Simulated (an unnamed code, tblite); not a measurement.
# [34]annulene (C₃₄H₃₄): removing and adding an electron

What does removing or adding an electron cost or gain for [34]annulene (C₃₄H₃₄)? Each charged state is run at several levels.

Computed with the unnamed code, Gaussian basis. Level: as each input shows.

The runs, in order: charge +1 doublet, at the geometry of the singlet (PBE0-D4/def2-SVP, PBE-D4/def2-SVP, B2PLYP/def2-SVP); charge -1 doublet, at the geometry of the singlet (PBE0-D4/def2-SVP, PBE-D4/def2-SVP, B2PLYP/def2-SVP); charge -1 doublet, relaxed (PBE0-D4/def2-SVP, PBE-D4/def2-SVP); the starting singlet's energies come from earlier runs.

## 1. The structure

The geometry is that of the singlet, from an earlier relaxation (PBE-D4/def2-SVP).

SMILES `c1ccccccccccccccccccccccccccccccccc1`, 68 atoms, charge 0, spin multiplicity 1.

Atoms are counted from 1 here; the program's logs count them from 0.

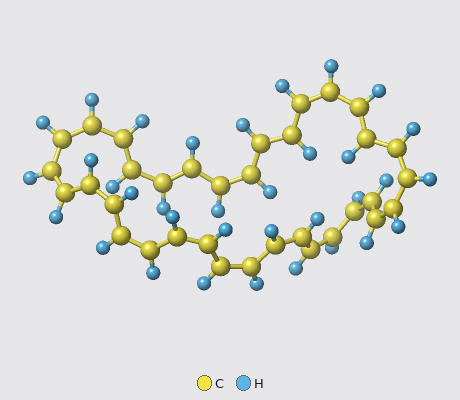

The geometry (carbon yellow, hydrogen blue).

## 2. Charge +1 doublet at the fixed geometry, PBE0-D4/def2-SVP

in.yaml reads:

```yaml
crystal:
  periodic: [false, false, false]
  atoms:
    - {symbol: C, position_ang: [3.999416, -4.435738, 0.146743]}
    - {symbol: C, position_ang: [4.359550, -3.642493, -0.996783]}
    - {symbol: C, position_ang: [3.605737, -3.439428, -2.131734]}
    - {symbol: C, position_ang: [2.228102, -3.783723, -2.415852]}
    - {symbol: C, position_ang: [1.106158, -3.746584, -1.612788]}
    - {symbol: C, position_ang: [1.012616, -3.257934, -0.264471]}
    - {symbol: C, position_ang: [-0.152946, -2.930353, 0.397916]}
    - {symbol: C, position_ang: [-1.494704, -3.056770, -0.100723]}
    - {symbol: C, position_ang: [-2.586522, -2.349510, 0.364716]}
    - {symbol: C, position_ang: [-2.547948, -1.369697, 1.413049]}
    - {symbol: C, position_ang: [-3.471312, -0.374423, 1.651868]}
    - {symbol: C, position_ang: [-4.683452, -0.117470, 0.923103]}
    - {symbol: C, position_ang: [-5.331514, 1.101362, 0.871666]}
    - {symbol: C, position_ang: [-4.850176, 2.307595, 1.485418]}
    - {symbol: C, position_ang: [-5.198879, 3.596271, 1.146392]}
    - {symbol: C, position_ang: [-6.179225, 4.023140, 0.188691]}
    - {symbol: C, position_ang: [-6.054803, 5.182079, -0.550887]}
    - {symbol: C, position_ang: [-4.906461, 6.052143, -0.635820]}
    - {symbol: C, position_ang: [-3.539903, 5.794418, -0.608507]}
    - {symbol: C, position_ang: [-2.763815, 4.586604, -0.711796]}
    - {symbol: C, position_ang: [-3.204987, 3.327183, -1.074029]}
    - {symbol: C, position_ang: [-2.435682, 2.126031, -1.221733]}
    - {symbol: C, position_ang: [-1.093228, 1.905785, -0.969750]}
    - {symbol: C, position_ang: [-0.498973, 0.622922, -1.151571]}
    - {symbol: C, position_ang: [0.818627, 0.243473, -0.928427]}
    - {symbol: C, position_ang: [1.883434, 1.051983, -0.441531]}
    - {symbol: C, position_ang: [3.148256, 0.564337, -0.151965]}
    - {symbol: C, position_ang: [4.203103, 1.393610, 0.328390]}
    - {symbol: C, position_ang: [5.468605, 1.051539, 0.783469]}
    - {symbol: C, position_ang: [6.087124, -0.215123, 1.053555]}
    - {symbol: C, position_ang: [5.560905, -1.493166, 1.094208]}
    - {symbol: C, position_ang: [6.351445, -2.609883, 1.521960]}
    - {symbol: C, position_ang: [5.973142, -3.930348, 1.678717]}
    - {symbol: C, position_ang: [4.758675, -4.605843, 1.285980]}
    - {symbol: H, position_ang: [3.089798, -5.052536, 0.054625]}
    - {symbol: H, position_ang: [5.386175, -3.239575, -1.005652]}
    - {symbol: H, position_ang: [4.143370, -2.993946, -2.988064]}
    - {symbol: H, position_ang: [2.034712, -4.018046, -3.478380]}
    - {symbol: H, position_ang: [0.157754, -4.012762, -2.108824]}
    - {symbol: H, position_ang: [1.953645, -3.028393, 0.258020]}
    - {symbol: H, position_ang: [-0.027152, -2.442964, 1.378320]}
    - {symbol: H, position_ang: [-1.657585, -3.707455, -0.975673]}
    - {symbol: H, position_ang: [-3.539193, -2.486857, -0.173572]}
    - {symbol: H, position_ang: [-1.639267, -1.341734, 2.035372]}
    - {symbol: H, position_ang: [-3.202179, 0.349822, 2.437395]}
    - {symbol: H, position_ang: [-5.087454, -0.928934, 0.294814]}
    - {symbol: H, position_ang: [-6.215243, 1.179519, 0.216188]}
    - {symbol: H, position_ang: [-4.029599, 2.205661, 2.213281]}
    - {symbol: H, position_ang: [-4.580100, 4.402254, 1.577506]}
    - {symbol: H, position_ang: [-7.082408, 3.406800, 0.037924]}
    - {symbol: H, position_ang: [-6.944869, 5.518030, -1.113480]}
    - {symbol: H, position_ang: [-5.160729, 7.116663, -0.793895]}
    - {symbol: H, position_ang: [-2.918256, 6.707263, -0.576002]}
    - {symbol: H, position_ang: [-1.682135, 4.720776, -0.534296]}
    - {symbol: H, position_ang: [-4.271861, 3.222904, -1.318279]}
    - {symbol: H, position_ang: [-3.009718, 1.246680, -1.562954]}
    - {symbol: H, position_ang: [-0.464127, 2.739420, -0.611787]}
    - {symbol: H, position_ang: [-1.180331, -0.170524, -1.505064]}
    - {symbol: H, position_ang: [1.066156, -0.810747, -1.131455]}
    - {symbol: H, position_ang: [1.694970, 2.124942, -0.254807]}
    - {symbol: H, position_ang: [3.335192, -0.509977, -0.321145]}
    - {symbol: H, position_ang: [3.980004, 2.476025, 0.325100]}
    - {symbol: H, position_ang: [6.119260, 1.913310, 1.011003]}
    - {symbol: H, position_ang: [7.156018, -0.141414, 1.327090]}
    - {symbol: H, position_ang: [4.498056, -1.668889, 0.869812]}
    - {symbol: H, position_ang: [7.374150, -2.356833, 1.855933]}
    - {symbol: H, position_ang: [6.686237, -4.563099, 2.237423]}
    - {symbol: H, position_ang: [4.446292, -5.427345, 1.956042]}
basis:
  gaussian: {orbitals: def2-SVP, fitting: {mean_field: def2-universal-jkfit}}
total_charge: 1
magnetization: {spin_polarized: true, initial_magnetization: 1}
hamiltonian: {xc: pbe0, dispersion: d4}
scf: {omitted_lower_state_checks: [starts]}
output: {orbitals: {seedname: orbitals}}
```

Run with:

```
dft run in.yaml --threads 2 --pin off --events-out ev --progress --plain --max-ram 32768MiB --backend cuda --devices 0, --max-vram 18GiB
```

Log, cut to the lines that bear on the results:

```text
Functional definition: PBE0
  name "PBE0"
  cite "Adamo & Barone, J. Chem. Phys. 110, 6158 (1999) doi:10.1063/1.478522"
  cite "Perdew, Burke & Ernzerhof, Phys. Rev. Lett. 77, 3865 (1996) doi:10.1103/PhysRevLett.77.3865"
  parent pbe
[...]
3162 factors; integrals over basis functions are off by at most 2.3e-1 eV
[...]
mean field -35730.42509285 eV, -1313.0689032101 hartree, gradient 1.7e-5 eV, S^2 0.840328; 0 other end points of the search recorded, 0 dependent functions left out
reference -35730.42516542 eV, -1313.0689058773 hartree; 119, 118 occupied and 527, 528 virtual orbitals, 3162 factors
Total energy: -35732.55963735 eV, -1313.1473462739 hartree
Checks for a lower state left out: starts
```

Wall time 20 s (1 × H100 (card shared with other runs) with 2 threads of AMD EPYC 7R13, shared host).

Report: HOMO -7.83 eV, LUMO -6.82 eV (over both spins); ⟨S²⟩ 0.840 (pure: 0.75).

## 3. Charge +1 doublet at the fixed geometry, PBE-D4/def2-SVP

start.molden holds the orbitals of an earlier run on this state, given as this run's starting guess.

in.yaml: that of step 2 with these lines changed.

```diff
@@ -72,6 +72,6 @@
 basis:
-  gaussian: {orbitals: def2-SVP, fitting: {mean_field: def2-universal-jkfit}}
+  gaussian: {orbitals: def2-SVP, fitting: {mean_field: def2-universal-jkfit}, initial_orbitals: start.molden}
 total_charge: 1
 magnetization: {spin_polarized: true, initial_magnetization: 1}
-hamiltonian: {xc: pbe0, dispersion: d4}
+hamiltonian: {xc: pbe, dispersion: d4}
 scf: {omitted_lower_state_checks: [starts]}
```

The command is unchanged.

Log, cut to the lines that bear on the results:

```text
Functional definition: PBE
  name "PBE"
  cite "Perdew, Burke & Ernzerhof, Phys. Rev. Lett. 77, 3865 (1996) doi:10.1103/PhysRevLett.77.3865"
  parent pbe
[...]
3162 factors; integrals over basis functions are off by at most 2.3e-1 eV
[...]
mean field -35727.44763068 eV, -1312.9594834935 hartree, gradient 2.3e-5 eV, S^2 0.752203; 0 other end points of the search recorded, 0 dependent functions left out
reference -35727.44772088 eV, -1312.9594868084 hartree; 119, 118 occupied and 527, 528 virtual orbitals, 3162 factors
Total energy: -35729.88371040 eV, -1313.0490077722 hartree
Checks for a lower state left out: starts
```

Run time: 10 s. Hardware: 1 × H100 (card shared with other runs) with 2 threads of AMD EPYC 7R13, shared host.

From the report: HOMO -7.18 eV, LUMO -7.06 eV (over both spins); ⟨S²⟩ 0.752 (pure: 0.75).

## 4. Charge +1 doublet at the fixed geometry, B2PLYP/def2-SVP

in.yaml: that of step 3 with these lines changed.

```diff
@@ -75,4 +75,3 @@
 magnetization: {spin_polarized: true, initial_magnetization: 1}
-hamiltonian: {xc: pbe, dispersion: d4}
+hamiltonian: {xc: {name: B2PLYP}}
 scf: {omitted_lower_state_checks: [starts]}
-output: {orbitals: {seedname: orbitals}}
```

Same command.

Log, cut to the lines that bear on the results:

```text
Functional definition: B2PLYP
  name "B2PLYP"
  cite "Grimme, J. Chem. Phys. 124, 034108 (2006) doi:10.1063/1.2148954"
  cite "Becke, Phys. Rev. A 38, 3098 (1988) doi:10.1103/PhysRevA.38.3098"
  cite "Lee, Yang & Parr, Phys. Rev. B 37, 785 (1988) doi:10.1103/PhysRevB.37.785"
[...]
3162 factors; integrals over basis functions are off by at most 2.3e-1 eV
[...]
mean field -35692.23124262 eV, -1311.6653051032 hartree, gradient 3.2e-6 eV, S^2 2.110694; 0 other end points of the search recorded, 0 dependent functions left out
34 core orbitals not correlated: weight in the atoms' cores, before any rotation towards them, 1.000 or more for the frozen orbitals, at most 0.000 for the correlated occupied ones
reference -35692.23167371 eV, -1311.6653209453 hartree; 85, 84 occupied and 527, 528 virtual orbitals, 3162 factors
second order -148.31793581 eV of doubles, -0.00000000 eV of singles
Total energy: -35732.27751638 eV, -1313.1369785194 hartree
Checks for a lower state left out: starts
```

It took 29 s on 1 × H100 (card shared with other runs) with 2 threads of AMD EPYC 7R13, shared host; peak host memory 3.5 GiB.

Report: ⟨S²⟩ 2.111 (pure: 0.75). Doubts: spin contamination.

## 5. Vertical ionisation energy

Charged state less starting state, singlet to doublet; the starting state's energies are those of its earlier runs.

| level | vertical ionisation energy (eV) | time |
| --- | --- | --- |
| PBE-D4/def2-SVP | +5.74 | 18 s |
| PBE0-D4/def2-SVP | +5.92 | 30 s |
| B2PLYP/def2-SVP† | +6.64 | 39 s |

Times add the two runs; a level without a time comes out of a correlated run. † marks a level with a doubtful state (flagged, unstable, out of aufbau order, or strongly spin-contaminated); such levels are left out of the summary.

Beside −ε(HOMO) of the starting state:

| level | −ε(HOMO) (eV) | by difference (eV) | mismatch (eV) |
| --- | --- | --- | --- |
| PBE-D4/def2-SVP | 4.30 | 5.74 | -1.44 |
| PBE0-D4/def2-SVP | 4.93 | 5.92 | -0.99 |

## 6. Charge -1 doublet at the fixed geometry, PBE0-D4/def2-SVP

in.yaml: that of step 4 with these lines changed.

```diff
@@ -72,6 +72,7 @@
 basis:
-  gaussian: {orbitals: def2-SVP, fitting: {mean_field: def2-universal-jkfit}, initial_orbitals: start.molden}
-total_charge: 1
+  gaussian: {orbitals: def2-SVP, fitting: {mean_field: def2-universal-jkfit}}
+total_charge: -1
 magnetization: {spin_polarized: true, initial_magnetization: 1}
-hamiltonian: {xc: {name: B2PLYP}}
+hamiltonian: {xc: pbe0, dispersion: d4}
 scf: {omitted_lower_state_checks: [starts]}
+output: {orbitals: {seedname: orbitals}}
```

Launched as before.

Log, cut to the lines that bear on the results:

```text
Functional definition: PBE0
  name "PBE0"
  cite "Adamo & Barone, J. Chem. Phys. 110, 6158 (1999) doi:10.1063/1.478522"
  cite "Perdew, Burke & Ernzerhof, Phys. Rev. Lett. 77, 3865 (1996) doi:10.1103/PhysRevLett.77.3865"
  parent pbe
[...]
3162 factors; integrals over basis functions are off by at most 2.3e-1 eV
[...]
mean field -35738.20681699 eV, -1313.3548762977 hartree, gradient 1.9e-5 eV, S^2 0.794026; 0 other end points of the search recorded, 0 dependent functions left out
reference -35738.20688145 eV, -1313.3548786665 hartree; 120, 119 occupied and 526, 527 virtual orbitals, 3162 factors
Total energy: -35740.44232421 eV, -1313.4370296727 hartree
Checks for a lower state left out: starts
```

Run time: 19 s. Hardware: 1 × H100 (card shared with other runs) with 2 threads of AMD EPYC 7R13, shared host.

Report: HOMO -0.97 eV, LUMO 0.04 eV (over both spins); ⟨S²⟩ 0.794 (pure: 0.75).

## 7. Charge -1 doublet at the fixed geometry, PBE-D4/def2-SVP

in.yaml: that of step 6 with these lines changed.

```diff
@@ -72,6 +72,6 @@
 basis:
-  gaussian: {orbitals: def2-SVP, fitting: {mean_field: def2-universal-jkfit}}
+  gaussian: {orbitals: def2-SVP, fitting: {mean_field: def2-universal-jkfit}, initial_orbitals: start.molden}
 total_charge: -1
 magnetization: {spin_polarized: true, initial_magnetization: 1}
-hamiltonian: {xc: pbe0, dispersion: d4}
+hamiltonian: {xc: pbe, dispersion: d4}
 scf: {omitted_lower_state_checks: [starts]}
```

Launched as before.

Log, cut to the lines that bear on the results:

```text
Functional definition: PBE
  name "PBE"
  cite "Perdew, Burke & Ernzerhof, Phys. Rev. Lett. 77, 3865 (1996) doi:10.1103/PhysRevLett.77.3865"
  parent pbe
[...]
3162 factors; integrals over basis functions are off by at most 2.3e-1 eV
[...]
mean field -35735.13418722 eV, -1313.2419592365 hartree, gradient 2.4e-5 eV, S^2 0.751197; 0 other end points of the search recorded, 0 dependent functions left out
reference -35735.13426982 eV, -1313.2419622718 hartree; 120, 119 occupied and 526, 527 virtual orbitals, 3162 factors
Total energy: -35737.68619668 eV, -1313.3357438543 hartree
Checks for a lower state left out: starts
```

It took 12 s on 1 × H100 (card shared with other runs) with 2 threads of AMD EPYC 7R13, shared host.

From the report: HOMO -0.64 eV, LUMO -0.52 eV (over both spins); ⟨S²⟩ 0.751 (pure: 0.75).

## 8. Charge -1 doublet at the fixed geometry, B2PLYP/def2-SVP

in.yaml: that of step 7 with these lines changed.

```diff
@@ -75,4 +75,3 @@
 magnetization: {spin_polarized: true, initial_magnetization: 1}
-hamiltonian: {xc: pbe, dispersion: d4}
+hamiltonian: {xc: {name: B2PLYP}}
 scf: {omitted_lower_state_checks: [starts]}
-output: {orbitals: {seedname: orbitals}}
```

Same command.

Log, cut to the lines that bear on the results:

```text
Functional definition: B2PLYP
  name "B2PLYP"
  cite "Grimme, J. Chem. Phys. 124, 034108 (2006) doi:10.1063/1.2148954"
  cite "Becke, Phys. Rev. A 38, 3098 (1988) doi:10.1103/PhysRevA.38.3098"
  cite "Lee, Yang & Parr, Phys. Rev. B 37, 785 (1988) doi:10.1103/PhysRevB.37.785"
[...]
3162 factors; integrals over basis functions are off by at most 2.3e-1 eV
[...]
mean field -35699.05197524 eV, -1311.9159624037 hartree, gradient 3.7e-6 eV, S^2 1.916396; 0 other end points of the search recorded, 0 dependent functions left out
34 core orbitals not correlated: weight in the atoms' cores, before any rotation towards them, 1.000 or more for the frozen orbitals, at most 0.000 for the correlated occupied ones
reference -35699.05237539 eV, -1311.9159771090 hartree; 86, 85 occupied and 526, 527 virtual orbitals, 3162 factors
second order -150.81571138 eV of doubles, -0.00000000 eV of singles
Total energy: -35739.77261747 eV, -1313.4124184040 hartree
Checks for a lower state left out: starts
```

Run time: 25 s. Hardware: 1 × H100 (card shared with other runs) with 2 threads of AMD EPYC 7R13, shared host; peak host memory 3.5 GiB.

⟨S²⟩ 1.916 (pure: 0.75). Doubts: spin contamination.

## 9. Vertical electron affinity

Starting state less charged state (positive: the electron is bound), singlet to doublet; the starting state's energies are those of its earlier runs.

| level | vertical electron affinity (eV) | time |
| --- | --- | --- |
| PBE-D4/def2-SVP | +2.06 | 19 s |
| PBE0-D4/def2-SVP | +1.96 | 29 s |
| B2PLYP/def2-SVP† | +0.85 | 34 s |

Times add the two runs; a level without a time comes out of a correlated run. † marks a level with a doubtful state (flagged, unstable, out of aufbau order, or strongly spin-contaminated); such levels are left out of the summary.

Beside −ε(LUMO) of the starting state:

| level | −ε(LUMO) (eV) | by difference (eV) | mismatch (eV) |
| --- | --- | --- | --- |
| PBE-D4/def2-SVP | 3.37 | 2.06 | +1.31 |
| PBE0-D4/def2-SVP | 2.85 | 1.96 | +0.89 |

[end of part 1 of 3]
